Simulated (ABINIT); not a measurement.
# SnS2 (P6_3mc): a self-consistent loop beyond G0W0, cycle by cycle, part 3 of 3

Aim: iterate the self-energy on SnS2 (P6_3mc) and follow the gap from cycle to cycle.

ABINIT 10.8.3; PBEsol and many-body steps on it, plane waves. Known limits of the many-body steps: not at the basis limit; no spin-orbit coupling; coarse k mesh.

So far. Step 8 (evGW0, cycle 4): Against the cycle before, the gap moves by −0.003 eV. Step 11 (evGW, cycle 1): Against G0W0 in ABINIT (3×3×1 mesh, 167 bands, screening to 130.6 eV, Godby-Needs plasmon pole), the gap moves by +0.321 eV.

**13. Screening, 3×3×1 mesh, 167 bands, screening to 130.6 eV**

This step: RPA screening on PBEsol from quasiparticle energies, plane waves, norm-conserving pseudopotentials.

Contents of run.abi:

```
acell 3*1.0 Angstrom
rprim 
  3.675846880480 -0.000000000020 0.000000000000
  -1.837923440222 3.183376778928 0.000000000000
  0.000000000000 0.000000000000 12.338948620000
ntypat 2
znucl 50 16
natom 6
typat 1 1 2 2 2 2
xred 
  0.333333333333 0.666666666667 0.625000000000
  0.666666666667 0.333333333333 0.125000000000
  0.666666666667 0.333333333333 0.743404120000
  0.333333333333 0.666666666667 0.243404120000
  0.000000000000 0.000000000000 0.006587810000
  0.000000000000 0.000000000000 0.506587810000
pp_dirpath "pseudos"
pseudos "Sn.upf, S.upf"
ecut 38
ngkpt 3 3 1
nshiftk 1
shiftk 0 0 0
kptopt 1
chksymbreak 0
istwfk *1
occopt 1
irdwfk 1
optdriver 3
nband 167
ecuteps 4.8
inclvkb 2
awtr 1
symchi 1
irdqps 1
gwcalctyp 10
nqptdm 2
qptdm 
  0.3333333333 0.0000000000 0.0000000000
  0.3333333333 0.3333333333 0.0000000000
indata_prefix "in"
outdata_prefix "out"
tmpdata_prefix "tmp"
```

Contents of mrgscr.stdin:

```
2
merged
q0_SCR
out_SCR
1
```

On the command line:

```
$ OMP_NUM_THREADS=1 mpirun -n 8 abinit run.abi > log; mrgscr < mrgscr.stdin
```

Numbers of over 12 decimals in the logs are rounded to 6 here.

The program printed:

```text
.Version 10.8.3 of ABINIT. v10.8.2 released Aug 2026.

 Symmetries : space group P6_3 m c (#186); Bravais hP (primitive hexag.)
[... echo of the input left out ...]
== DATASET  1 ==================================================================
-   mpi_nproc: 8, omp_nthreads: 1 (-1 if OMP is not activated)

--- !DatasetInfo
iteration_state: {dtset: 1, }
dimensions: {natom: 6, nkpt: 3, mband: 167, nsppol: 1, nspinor: 1, nspden: 1, mpw: 11033, }
cutoff_energies: {ecut:  38.0, pawecutdg:  -1.0, }
[...]
q-point number  2        q = ( 0.333333, 0.333333, 0.000000) [r.l.u.]
--------------------------------------------------------------------------------
[... chi0 elements left out ...]
  Average fulfillment of the sum rule on Im[epsilon] for q-point    3 :     54.24  [%]

== END DATASET(S) ==============================================================
================================================================================

 -outvars: echo values of variables after computation  --------
           etotal      0.0000000000E+00
            nband         167
             nkpt           3
          spgroup         186
 [... the other variables as echoed above ...]

 Calculation completed.
```

The job ended after 32 s (8 MPI ranks of Arm Neoverse N1, shared host; peak memory 1.8 GiB).

Numbers from this step:

```yaml
plasma_frequency: 25.48 eV
plane_waves_in_the_screening_matrix: 497
```

This screening reads the quasiparticle levels of the cycle before.

**14. evGW, cycle 2**

This step: evGW on PBEsol, plane waves, norm-conserving pseudopotentials.

run.abi: that of step 13 with these lines changed.

```diff
@@ -27,14 +27,20 @@
 irdwfk 1
-optdriver 3
+optdriver 4
 nband 167
-ecuteps 4.8
-inclvkb 2
-awtr 1
-symchi 1
-irdqps 1
 gwcalctyp 10
-nqptdm 2
-qptdm 
+ecutsigx 38
+symsigma 1
+nkptgw 3
+kptgw 
+  0.0000000000 0.0000000000 0.0000000000
   0.3333333333 0.0000000000 0.0000000000
   0.3333333333 0.3333333333 0.0000000000
+bdgw 
+  23 40
+  23 40
+  23 40
+ecuteps 4.8
+irdscr 1
+ppmodel 1
+irdqps 1
 indata_prefix "in"
```

On the command line:

```
$ OMP_NUM_THREADS=1 mpirun -n 8 abinit run.abi > log
```

The program printed:

```text
.Version 10.8.3 of ABINIT. v10.8.2 released Aug 2026.

 Symmetries : space group P6_3 m c (#186); Bravais hP (primitive hexag.)
[... echo of the input left out ...]
== DATASET  1 ==================================================================
-   mpi_nproc: 8, omp_nthreads: 1 (-1 if OMP is not activated)

--- !DatasetInfo
iteration_state: {dtset: 1, }
dimensions: {natom: 6, nkpt: 3, mband: 167, nsppol: 1, nspinor: 1, nspden: 1, mpw: 11033, }
cutoff_energies: {ecut:  38.0, pawecutdg:  -1.0, }
[...]
Convergence of QP corrections
 >>>>> For spin  1 <<<<<
.  kptgw no:  1; Maximum DeltaE = (   0.000   0.000) for band index:  1
.  kptgw no:  2; Maximum DeltaE = (     NaN     NaN) for band index:  1
.  kptgw no:  3; Maximum DeltaE = (   0.003   0.002) for band index:  1

== END DATASET(S) ==============================================================
================================================================================

 -outvars: echo values of variables after computation  --------
           etotal      0.0000000000E+00
            nband         167
             nkpt           3
          spgroup         186
 [... the other variables as echoed above ...]

 Calculation completed.
```

Wall time 2.2 min (8 MPI ranks); peak memory 4.4 GiB; 17 min of CPU time.

This step gave:

```yaml
quasiparticle_gap_on_the_points_computed: 3.330 eV
gap_of_the_density_functional_on_the_mesh: 1.901 eV
k_of_the_valence_top: 0, 0, 0
k_of_the_conduction_bottom: 0.3333, 0, 0
least_direct_quasiparticle_gap_on_the_computed_points: 3.345 eV
```

Against the cycle before, the gap moves by +0.005 eV.

**15. Side by side**

Times are wall times on 8 MPI ranks of Arm Neoverse N1, shared host, good to a factor of about two. A run's time includes the screening step that it read.

| run | mesh | bands | screening cutoff (eV) | DFT gap (eV) | gap on the mesh (eV) | direct (eV) | ε∞ used | time |
| --- | --- | --- | --- | --- | --- | --- | --- | --- |
| G0W0 | 3×3×1 | 167 | 130.6 | 1.901 | 3.004 | 3.039 | 12.30 | 85 s |
| evGW0, cycle 1 | 3×3×1 | 167 | 130.6 | 1.901 | 3.316 | 3.336 | 12.30 | 3.1 min |
| evGW0, cycle 2 | 3×3×1 | 167 | 130.6 | 1.901 | 3.125 | 3.147 | 12.30 | 3.1 min |
| evGW0, cycle 3 | 3×3×1 | 167 | 130.6 | 1.901 | 3.150 | 3.173 | 12.30 | 3.1 min |
| evGW0, cycle 4 | 3×3×1 | 167 | 130.6 | 1.901 | 3.147 | 3.170 | 12.30 | 3.1 min |
| evGW, cycle 1 | 3×3×1 | 167 | 130.6 | 1.901 | 3.325 | 3.339 | 9.71 | 3.3 min |
| evGW, cycle 2 | 3×3×1 | 167 | 130.6 | 1.901 | 3.330 | 3.345 | 9.44 | 3.4 min |

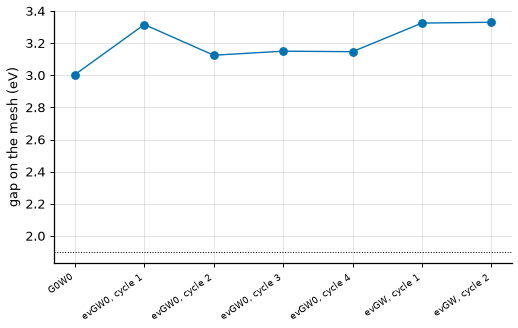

The gap through the cycles; the dotted line is the starting gap.

**16. Results**

```
G0W0           : 3.004 eV
evGW0, cycle 1 : 3.316 eV
evGW0, cycle 2 : 3.125 eV
evGW0, cycle 3 : 3.150 eV
evGW0, cycle 4 : 3.147 eV
evGW, cycle 1  : 3.325 eV
evGW, cycle 2  : 3.330 eV
known limits   : not at the basis limit; no spin-orbit coupling; coarse k mesh
```

**Reading.** Only the bands that the input lists are updated; the others, empty or deep, keep the functional's energies or take a rigid shift. The evGW loop starts from the last levels of evGW0, so its cycles and time come on top of those. evGW0 ends at 3.15 eV, +0.14 eV from G0W0, after 4 cycles that took 8.4 min beside the first screening; the last moved the gap by 0.003 eV. evGW ends at 3.33 eV, +0.33 eV from G0W0, after 2 cycles that took 6.7 min beside the first screening; the last moved the gap by 0.005 eV. The first cycle of evGW0 takes the full correction, without the factor Z, so it overshoots the one-shot value. Bands and cutoff are finite, so the gap is not at the basis limit. The miss can reach some tenths of an eV and take either sign; the mesh is an error of its own. In the G0W0 runs levels were corrected at 2 k points alone, so a gap called «on the mesh» is the least over those, and an edge elsewhere would be missed. A denser mesh or path gives a starting gap of 1.32 eV: the GW mesh misses a band edge, so its gaps are not the fundamental one. The 3×3×1 mesh is coarse for this cell, which bears on the long-range parts of exchange and screening. In the updated screening the q = 0 part is built from Kohn-Sham bands under a rigid shift, the other q from the quasiparticle levels. The many-body steps are scalar-relativistic: spin-orbit coupling is not in them.

[Paths, hosts, dates, memory and timing lines, banners, echoed tables and standing remarks are left out of the program output.]

[Logs are printed without paths, hosts, clocks, repeated set-up lines and the standing remarks that a program may print on its own settings, such as how far it seeks lower states.]

[Runs of the session that timed out or met a known fault of the program may be left out.]

[Hosts, paths, dates, database ids (printed as entryN), source tags and the programs' standing remarks are cut or masked in the printed files.]

[G0W0 gaps are taken among the corrected bands and points alone; a level outside them can change the order at an edge.]

[Where the unnamed code stands beside ABINIT at settings called matched, ABINIT's density can come from a denser mesh and the files from another edition; pairs whose starting gaps differed by over 0.03 eV were left out, so agreement reads better than it is.]
